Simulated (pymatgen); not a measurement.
# K₂CuF₄ seen with X-rays and with neutrons

K₂CuF₄ (space group Cmmm, No. 65); a = 4.444 Å, b = 12.380 Å and c = 3.912 Å (computed by DFT). Both patterns were computed from this one structure by kinematic theory, for Cu Kα₁ radiation (1.5406 Å) and neutrons of 1.5402 Å (nuclear scattering alone). The axis Q = 4π sin θ/λ doesn’t depend on the wavelength, so lines of the same planes stand at the same place.

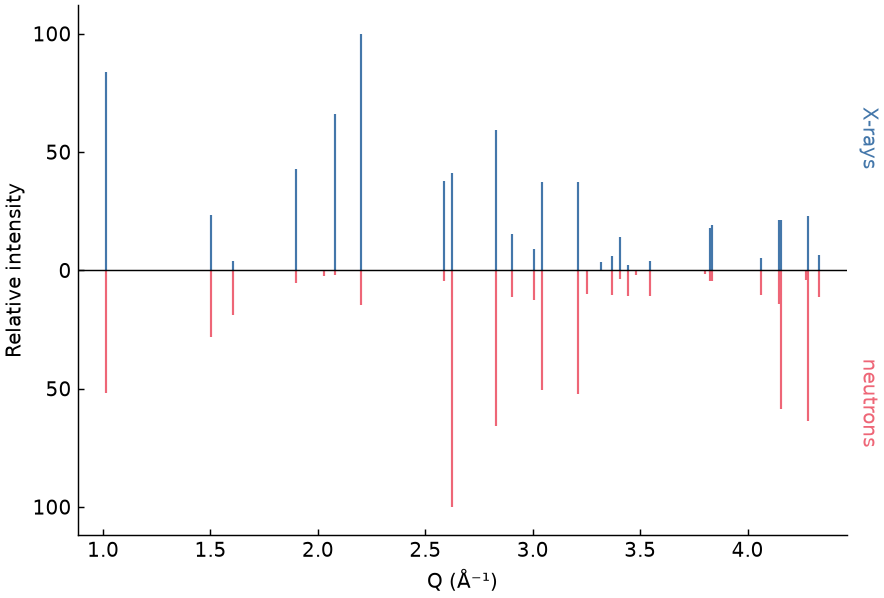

In the range that both cover, (111) (d = 2.857 Å) is the strongest line with X-rays and (131) (d = 2.393 Å) with neutrons. (131) goes from 41 % with X-rays to 100 % with neutrons. (111) goes from 100 % with X-rays to 14 % with neutrons. X-rays scatter from electrons, so Cu with 29 of them outweighs F with 9, and the atoms' scattering falls off towards high Q. Neutrons scatter from nuclei, without such a fall-off, and with scattering lengths that have nothing to do with the number of electrons: 7.7 fm for Cu, 3.7 fm for K and 5.7 fm for F. The X-ray pattern was computed with a B factor of 0.9 Å², the neutron pattern with the atoms at rest. Both patterns are scaled to their strongest line in the range shown, and some weak lines are left out. The structure is taken as given: this run doesn't tell whether it is the form that the compound takes at room conditions.

Run times and hardware (pymatgen, K2CuF4), all on 1 thread of Arm Neoverse V2, shared host:

| run | wall time |
| --- | --- |
| X-ray powder pattern | 1.3 s |
| neutron powder pattern | 1.3 s |
